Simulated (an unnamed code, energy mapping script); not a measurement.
## EuO: J from the energies of magnetic orders

Wanted: the magnetic order of EuO, its couplings and an estimate of its ordering temperature, by PBEsol.

Calculated with the unnamed code; PBEsol; plane waves, collinear spin, no spin–orbit coupling.

The experiments to compare with:

“Growth of EuO single crystals at reduced temperatures” (2016, arxiv:1611.07465) quotes from earlier work for EuO, rock salt (undoped EuO, earlier literature): ordering temperature (Curie temperature of pristine EuO) 69 K [literature value quoted for comparison].

Most raw output is cut from this account.

In doubt: warnings of the run leave room for a lower electronic state (steps 3, 5, 7, 9, 11), so energies may not be the lowest and differences between runs may mislead.

### 1. The structure

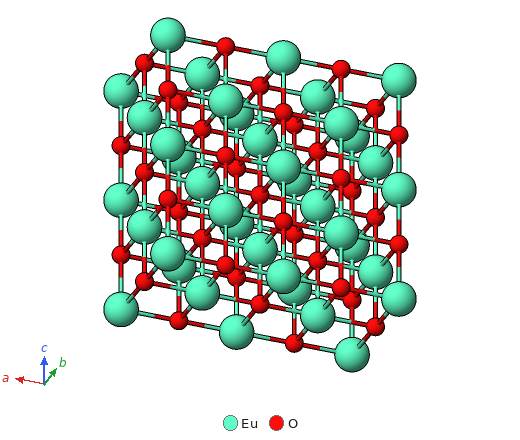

The starting structure, seen from a free direction (europium green, oxygen red). 2×1×2 cells are drawn. This picture shows the conventional cell, with its axes. Some periodic images of atoms are drawn too.

A plain semilocal functional is the cheapest rung. It tends to spread open shells too far.

### 2. Parallel start in cell A (4 atoms)

Each cell gets its own parallel run on the same mesh, so that most of the mesh error cancels in the differences.

input.yaml

```yaml
crystal:
  lattice:
    - [0.0, -2.57195, -2.57195]
    - [-2.57195, 0.0, -2.57195]
    - [2.57195, 2.57195, -5.1439]
  atoms:
    - { symbol: Eu, position: [0.5, 0.5, 0.5], spin: 7.0 }
    - { symbol: Eu, position: [0.0, 0.0, 0.0], spin: 7.0 }
    - { symbol: O, position: [0.75, 0.75, 0.75] }
    - { symbol: O, position: [0.25, 0.25, 0.25] }
magnetization:
  spin_polarized: true
kpoints:
  mp_grid: { grid: [9, 9, 9] }
hamiltonian:
  xc: pbesol
scf:
  occupations: { method: fermi_dirac, width: 0.05 }
output:
  eigenvalues: true
```

Started as:

```bash
$ dft run input.yaml --threads 8 --pin off --max-ram 61440MiB --backend cuda --events-out ev --progress --plain --runs-dir out --max-vram 78GiB
```

Wall time 2.1 s (1 × NVIDIA GB200 with 8 threads of Arm Neoverse V2, shared host); peak memory 1.1 GiB; 7.6 s of CPU time.

Spin moment in the sphere by atom:

```
atom  spin moment in the sphere (μB)
 Eu1                            6.60
 Eu2                            6.60
  O3                           -0.08
  O4                           -0.08
```

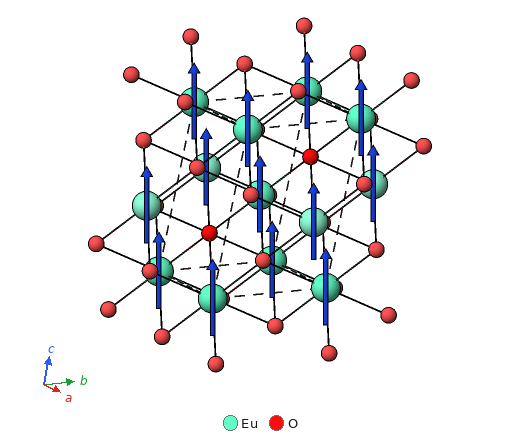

Spin moment in the sphere as arrows, the longest 6.60 μB. Up and down stand for the sign. Arrows give size and sign along the axis of quantisation, drawn up and down the page. Some periodic images of atoms are drawn too.

The run ends ferromagnetic.

### 3. Order 2: compensated +−, cell A of 4 atoms

This order reverses 6 of the 12 neighbours at 3.64 Å, 6 of the 6 neighbours at 5.14 Å and 12 of the 24 neighbours at 6.30 Å, counted for an average magnetic atom.

input.yaml, as its differences from that of step 2:

```diff
@@ -7,3 +7,3 @@
     - { symbol: Eu, position: [0.5, 0.5, 0.5], spin: 7.0 }
-    - { symbol: Eu, position: [0.0, 0.0, 0.0], spin: 7.0 }
+    - { symbol: Eu, position: [0.0, 0.0, 0.0], spin: -7.0 }
     - { symbol: O, position: [0.75, 0.75, 0.75] }
```

It took 2.6 s on 1 × NVIDIA GB200 with 8 threads; peak memory 1.1 GiB; 9.8 s of CPU time.

Spin moment in the sphere by atom:

```
atom  spin moment in the sphere (μB)
 Eu1                            6.55
 Eu2                           -6.55
  O3                            0.00
  O4                            0.00
```

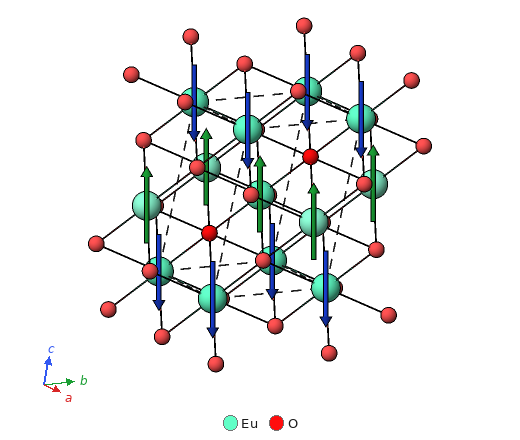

Spin moment in the sphere as arrows, the longest 6.55 μB. Up and down stand for the sign. Arrows give size and sign along the axis of quantisation, drawn up and down the page. The two directions have two colours. Some periodic images of atoms are drawn too.

The run ends antiferromagnetic, 46.60 meV a magnetic atom above the parallel order of its cell (energies taken at zero occupation width, not the printed F).

### 4. Run 3 (parallel; cell B, 4 atoms)

A new cell needs its own zero of energy.

This run holds the same structure in another cell (c 6.300 → 5.144 Å, α 73.2 → 90.0°, β 73.2 → 90.0°, γ 60.0 → 90.0°).

input.yaml, the sections that differ from step 3:

```yaml
crystal:
  lattice:
    - [0.0, -2.57195, -2.57195]
    - [0.0, 2.57195, -2.57195]
    - [5.1439, 0.0, 0.0]
  atoms:
    - { symbol: Eu, position: [0.5, 0.5, 0.5], spin: 7.0 }
    - { symbol: Eu, position: [0.0, 0.0, 0.0], spin: 7.0 }
    - { symbol: O, position: [0.5, 0.5, 0.0] }
    - { symbol: O, position: [0.0, 0.0, 0.5] }
kpoints:
  mp_grid: { grid: [8, 8, 6] }
# magnetization, hamiltonian, scf, output: as in step 3
```

The job ended after 2.3 s (1 × NVIDIA GB200 with 8 threads; peak memory 1.1 GiB).

The run ends ferromagnetic. For each magnetic atom its energy differs from the parallel run of the first cell by 0.18 meV, an error that one common reference would have brought in.

### 5. Run 4 (compensated +−; cell B, 4 atoms)

This order reverses 8 of the 12 neighbours at 3.64 Å, 0 of the 6 neighbours at 5.14 Å and 16 of the 24 neighbours at 6.30 Å, counted for an average magnetic atom.

input.yaml, as its differences from that of step 4:

```diff
@@ -7,3 +7,3 @@
     - { symbol: Eu, position: [0.5, 0.5, 0.5], spin: 7.0 }
-    - { symbol: Eu, position: [0.0, 0.0, 0.0], spin: 7.0 }
+    - { symbol: Eu, position: [0.0, 0.0, 0.0], spin: -7.0 }
     - { symbol: O, position: [0.5, 0.5, 0.0] }
```

The job ended after 2.1 s (1 × NVIDIA GB200 with 8 threads; peak memory 1.2 GiB).

The run ends antiferromagnetic, 39.89 meV a magnetic atom above the parallel order of its cell (energies taken at zero occupation width, not the printed F).

### 6. Order 5: parallel, cell C of 6 atoms

The parallel order again, as the reference for this cell.

input.yaml, the sections that differ from step 5:

```yaml
crystal:
  lattice:
    - [0.0, 2.57195, 2.57195]
    - [0.0, 2.57195, -2.57195]
    - [-7.71585, -2.57195, 0.0]
  atoms:
    - { symbol: Eu, position: [0.0, 0.0, 0.0], spin: 7.0 }
    - { symbol: Eu, position: [0.333333333, 0.333333333, 0.666666667], spin: 7.0 }
    - { symbol: Eu, position: [0.666666667, 0.666666667, 0.333333333], spin: 7.0 }
    - { symbol: O, position: [0.833333333, 0.833333333, 0.666666667] }
    - { symbol: O, position: [0.166666667, 0.166666667, 0.333333333] }
    - { symbol: O, position: [0.5, 0.5, 0.0] }
kpoints:
  mp_grid: { grid: [8, 8, 8] }
# magnetization, hamiltonian, scf, output: as in step 5
```

Wall time 3 s (1 × NVIDIA GB200 with 8 threads); peak memory 1.2 GiB.

The run ends ferromagnetic. For each magnetic atom its energy differs from the parallel run of the first cell by 0.26 meV, an error that one common reference would have brought in.

### 7. Uncompensated ++− start in cell C (6 atoms)

This order reverses 5.33 of the 12 neighbours at 3.64 Å, 1.33 of the 6 neighbours at 5.14 Å and 16 of the 24 neighbours at 6.30 Å, counted for an average magnetic atom.

input.yaml, as its differences from that of step 6:

```diff
@@ -8,3 +8,3 @@
     - { symbol: Eu, position: [0.333333333, 0.333333333, 0.666666667], spin: 7.0 }
-    - { symbol: Eu, position: [0.666666667, 0.666666667, 0.333333333], spin: 7.0 }
+    - { symbol: Eu, position: [0.666666667, 0.666666667, 0.333333333], spin: -7.0 }
     - { symbol: O, position: [0.833333333, 0.833333333, 0.666666667] }
```

Elapsed: 3.3 s, on 1 × NVIDIA GB200 with 8 threads; peak memory 1.1 GiB; 14 s of CPU time.

The run ends ferrimagnetic, 28.41 meV a magnetic atom above the parallel order of its cell (energies taken at zero occupation width, not the printed F).

### 8. Order 7: parallel, cell D of 6 atoms

This run holds the same structure in another cell (b 3.637 → 5.144 Å, c 8.133 → 6.300 Å, α 102.9 → 114.1°, β 102.9 → 106.8°).

input.yaml, the sections that differ from step 7:

```yaml
crystal:
  lattice:
    - [0.0, -2.57195, -2.57195]
    - [-5.1439, 0.0, 0.0]
    - [2.57195, 5.1439, -2.57195]
  atoms:
    - { symbol: Eu, position: [0.666666667, 0.666666667, 0.333333333], spin: 7.0 }
    - { symbol: Eu, position: [0.333333333, 0.333333333, 0.666666667], spin: 7.0 }
    - { symbol: Eu, position: [0.0, 0.0, 0.0], spin: 7.0 }
    - { symbol: O, position: [0.666666667, 0.166666667, 0.333333333] }
    - { symbol: O, position: [0.333333333, 0.833333333, 0.666666667] }
    - { symbol: O, position: [0.0, 0.5, 0.0] }
# magnetization, kpoints, hamiltonian, scf, output: as in step 7
```

Elapsed: 3.7 s, on 1 × NVIDIA GB200 with 8 threads; peak memory 1.2 GiB; 17 s of CPU time.

The run ends ferromagnetic. For each magnetic atom its energy differs from the parallel run of the first cell by 0.03 meV, an error that one common reference would have brought in.

### 9. Run 8 (uncompensated ++−; cell D, 6 atoms)

This order reverses 6.67 of the 12 neighbours at 3.64 Å, 2.67 of the 6 neighbours at 5.14 Å and 8 of the 24 neighbours at 6.30 Å, counted for an average magnetic atom.

input.yaml, as its differences from that of step 8:

```diff
@@ -8,3 +8,3 @@
     - { symbol: Eu, position: [0.333333333, 0.333333333, 0.666666667], spin: 7.0 }
-    - { symbol: Eu, position: [0.0, 0.0, 0.0], spin: 7.0 }
+    - { symbol: Eu, position: [0.0, 0.0, 0.0], spin: -7.0 }
     - { symbol: O, position: [0.666666667, 0.166666667, 0.333333333] }
```

It took 4.6 s on 1 × NVIDIA GB200 with 8 threads; peak memory 1.3 GiB; 22 s of CPU time.

The run ends ferrimagnetic, 44.01 meV a magnetic atom above the parallel order of its cell (energies taken at zero occupation width, not the printed F).

### 10. Order 9: parallel, cell E of 6 atoms

This run holds the same structure in another cell (b 5.144 → 3.637 Å, c 6.300 → 8.909 Å, α 114.1 → 90.0°, β 106.8 → 90.0°, γ 90.0 → 120.0°).

input.yaml

```yaml
crystal:
  lattice:
    - [0.0, 2.57195, 2.57195]
    - [-2.57195, 0.0, -2.57195]
    - [-5.1439, -5.1439, 5.1439]
  atoms:
    - { symbol: Eu, position: [0.0, 0.0, 0.0], spin: 7.0 }
    - { symbol: Eu, position: [0.333333333, 0.666666667, 0.666666667], spin: 7.0 }
    - { symbol: Eu, position: [0.666666667, 0.333333333, 0.333333333], spin: 7.0 }
    - { symbol: O, position: [0.666666667, 0.333333333, 0.833333333] }
    - { symbol: O, position: [0.0, 0.0, 0.5] }
    - { symbol: O, position: [0.333333333, 0.666666667, 0.166666667] }
magnetization:
  spin_polarized: true
kpoints:
  mp_grid: { grid: [9, 9, 3] }
hamiltonian:
  xc: pbesol
scf:
  occupations: { method: fermi_dirac, width: 0.05 }
output:
  eigenvalues: true
```

The job ended after 2.1 s (1 × NVIDIA GB200 with 8 threads; peak memory 1.2 GiB).

The run ends ferromagnetic. For each magnetic atom its energy differs from the parallel run of the first cell by -0.11 meV, an error that one common reference would have brought in.

### 11. Uncompensated ++− start in cell E (6 atoms)

This order reverses 4 of the 12 neighbours at 3.64 Å, 4 of the 6 neighbours at 5.14 Å and 12 of the 24 neighbours at 6.30 Å, counted for an average magnetic atom.

input.yaml, as its differences from that of step 10:

```diff
@@ -8,3 +8,3 @@
     - { symbol: Eu, position: [0.333333333, 0.666666667, 0.666666667], spin: 7.0 }
-    - { symbol: Eu, position: [0.666666667, 0.333333333, 0.333333333], spin: 7.0 }
+    - { symbol: Eu, position: [0.666666667, 0.333333333, 0.333333333], spin: -7.0 }
     - { symbol: O, position: [0.666666667, 0.333333333, 0.833333333] }
```

It took 2.5 s on 1 × NVIDIA GB200 with 8 threads; peak memory 1.2 GiB.

The run ends ferrimagnetic, 28.46 meV a magnetic atom above the parallel order of its cell (energies taken at zero occupation width, not the printed F).

### 12. Run 11 (parallel; cell F, 8 atoms)

input.yaml

```yaml
crystal:
  lattice:
    - [0.0, 2.57195, 2.57195]
    - [0.0, 2.57195, -2.57195]
    - [-10.2878, 0.0, 0.0]
  atoms:
    - { symbol: Eu, position: [0.0, 0.0, 0.0], spin: 7.0 }
    - { symbol: Eu, position: [0.0, 0.0, 0.5], spin: 7.0 }
    - { symbol: Eu, position: [0.5, 0.5, 0.25], spin: 7.0 }
    - { symbol: Eu, position: [0.5, 0.5, 0.75], spin: 7.0 }
    - { symbol: O, position: [0.0, 0.0, 0.75] }
    - { symbol: O, position: [0.0, 0.0, 0.25] }
    - { symbol: O, position: [0.5, 0.5, 0.0] }
    - { symbol: O, position: [0.5, 0.5, 0.5] }
magnetization:
  spin_polarized: true
kpoints:
  mp_grid: { grid: [8, 8, 3] }
hamiltonian:
  xc: pbesol
scf:
  occupations: { method: fermi_dirac, width: 0.05 }
output:
  eigenvalues: true
```

Elapsed: 2.6 s, on 1 × NVIDIA GB200 with 8 threads; peak memory 1.2 GiB; 9.7 s of CPU time.

The run ends ferromagnetic. For each magnetic atom its energy differs from the parallel run of the first cell by 0.18 meV, an error that one common reference would have brought in.

(Continued in part 2 of 2.)

[Logs and program files are shortened in this print: banners, set-up blocks, solver, clock and traceback lines can be left out without a mark of their own.]

[Logs are printed without paths, hosts, clocks, repeated set-up lines and the standing remarks that a program may print on its own settings, such as how far it seeks lower states.]

[Hosts, paths, dates, database ids (printed as entryN), source tags and the programs' standing remarks are cut or masked in the printed files.]

[Where a cell is said to come from a database of computed structures, the database is the Materials Project.]
